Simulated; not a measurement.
Single-point calculation, with input and output: CH4AlBN (charge +1)

The run: single-point calculation of CH4AlBN, charge +1. Method and program: RKS PBE0-D4/def2-TZVPP.

The geometry is a minimum found at another level. The geometry comes from this level: PBE0-D4/def2-TZVP.

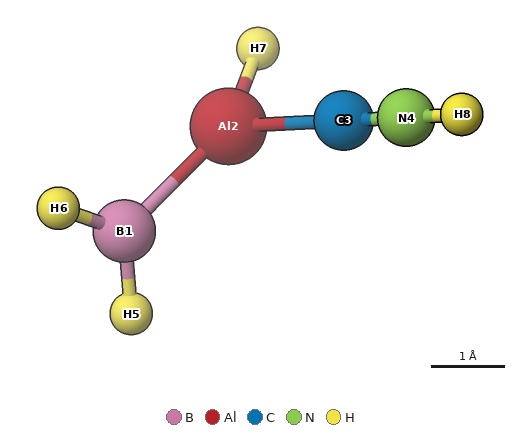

Fig. 1: The structure as given in the input (ball-and-stick view, seen at a tilt; atoms are numbered from 1 in the order of the input). Sticks mark near contacts. Bond lengths as drawn: Al–B 2.12 Å, Al–C 2.10 Å, Al–H 1.57 Å, B–H 1.19 Å, C–N 1.14 Å and H–N 1.01 Å.

### Results in brief

| quantity | value |
| --- | --- |
| outcome | converged |
| total energy | −9850.1135 eV |
| mean-field energy | −9850.0263 eV |
| dispersion energy | −0.0872 eV |
| SCF solution under orbital rotations | stable |
| HOMO | −12.67 eV |
| LUMO | −7.43 eV |
| hardware | 2 threads of Arm Neoverse V2, 23 GiB of memory available, shared host |
| wall time | 1.9 s (CPU time 3.8 s) |
| peak memory | 0.31 GiB |

### Input
```yaml
crystal:
  periodic: [false, false, false]
  atoms:
    - {symbol: B, position_ang: [-0.583114, 1.920614, 0.272556]}
    - {symbol: Al, position_ang: [0.732728, 0.325333, 0.725268]}
    - {symbol: C, position_ang: [0.207327, -1.385903, -0.371178]}
    - {symbol: N, position_ang: [-0.082626, -2.315659, -0.970377]}
    - {symbol: H, position_ang: [-0.335407, 2.670576, -0.620138]}
    - {symbol: H, position_ang: [-1.582094, 2.074762, 0.904211]}
    - {symbol: H, position_ang: [1.973518, -0.148974, 1.553933]}
    - {symbol: H, position_ang: [-0.330321, -3.140749, -1.494265]}
basis:
  gaussian: {orbitals: def2-TZVPP}
total_charge: 1
hamiltonian: {xc: pbe0, dispersion: d4}
output: {orbitals: {seedname: orbitals}}
```

Launched with:
```bash
dft run in.yaml --threads 2 --pin off --events-out ev --progress --plain --max-ram 4352MiB
```

### The program's output
```
Functional definition: PBE0
  name "PBE0"
  cite "Adamo & Barone, J. Chem. Phys. 110, 6158 (1999) doi:10.1063/1.478522"
  cite "Perdew, Burke & Ernzerhof, Phys. Rev. Lett. 77, 3865 (1996) doi:10.1103/PhysRevLett.77.3865"
  parent pbe
  parameter a = 0.25
  parameter kappa = 0.804
  parameter beta = 0.06672455060314922
  exchange = (1 - a)*pbe_x(kappa = kappa, mu = beta*pi^2/3) + a*exact_x
  correlation = pbe_c(beta = beta)
1040 factors; their error is unknown
mean field evaluation 1: about -9842.3261 eV, gradient 6.1e1 eV
mean field evaluation 2: about -9836.4035 eV, gradient 7.8e1 eV
mean field evaluation 4: about -9849.9810 eV, gradient 3.6e0 eV
mean field evaluation 8: about -9850.0127 eV, gradient 3.9e-2 eV
mean field evaluation 16: about -9850.0263 eV, gradient 4.0e-5 eV
mean field -9850.02625870 eV, -361.9817884195 hartree, gradient 4.0e-5 eV, S^2 0.000000; 0 other end points of the search recorded, 0 dependent functions left out
reference -9850.02629393 eV, -361.9817897142 hartree; 17, 17 occupied and 174, 174 virtual orbitals, 1040 factors
Total energy: -9850.11349406 eV, -361.9849942600 hartree
```

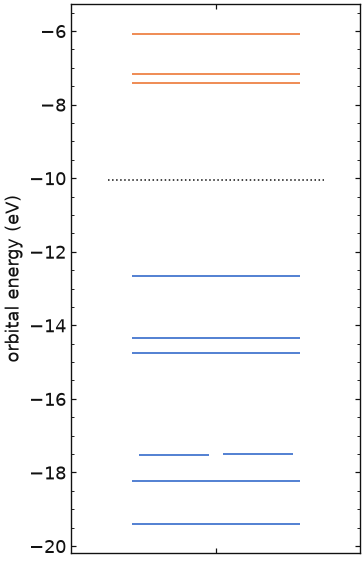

Fig. 2: Orbital energies near the frontier; the dotted line parts filled from empty levels, and levels within 0.02 eV of each other stand side by side. Highest filled −12.67 eV, lowest empty −7.43 eV, 5.24 eV apart.
